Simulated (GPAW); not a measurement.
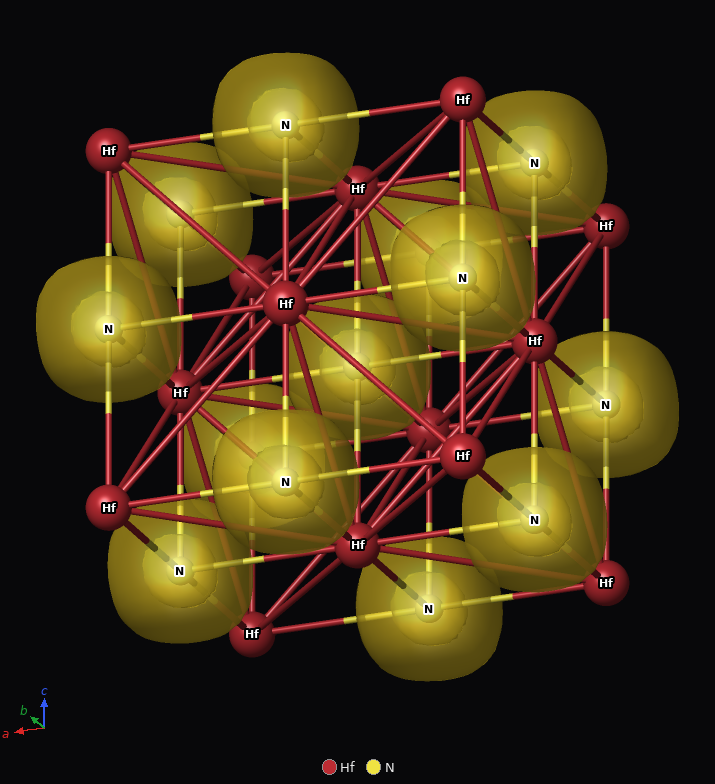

HfN. Isosurface of the electron localisation function at 0.7 (yellow), seen at an oblique angle. Only the valence region is drawn (cores and ρ < 0.01 e/Å³ removed). Sticks mark near contacts.

Space group Fm-3m; computed pressure about 7 GPa in this cell.

All numbers below come from Kohn-Sham DFT of a periodic cell, PBE, GPAW PAW data sets (gpaw-data 1.2.1) (GPAW).

Q: What do the ELF domains correspond to?

A: At this value the surface marks out four regions wrapped around N (the valence shell of each), counted in one cell of 8 atoms. Regions shared between cells count once. Profiles from the grid: Hf–N (2.26 Å): the ELF peaks at about 0.80 in the valence shell of N, 0.6 Å from its nucleus, and drops to about 0.15 between the two atoms: no shared electron pair shows on this line. Hf–Hf (3.19 Å): the ELF is about 0.15 at the midpoint (no shared electron pair shows on this line).

The PBE single point behind this (2 atoms in its input) took 24 s (wall time) on one thread of Arm Neoverse V1. The host was shared with other jobs.
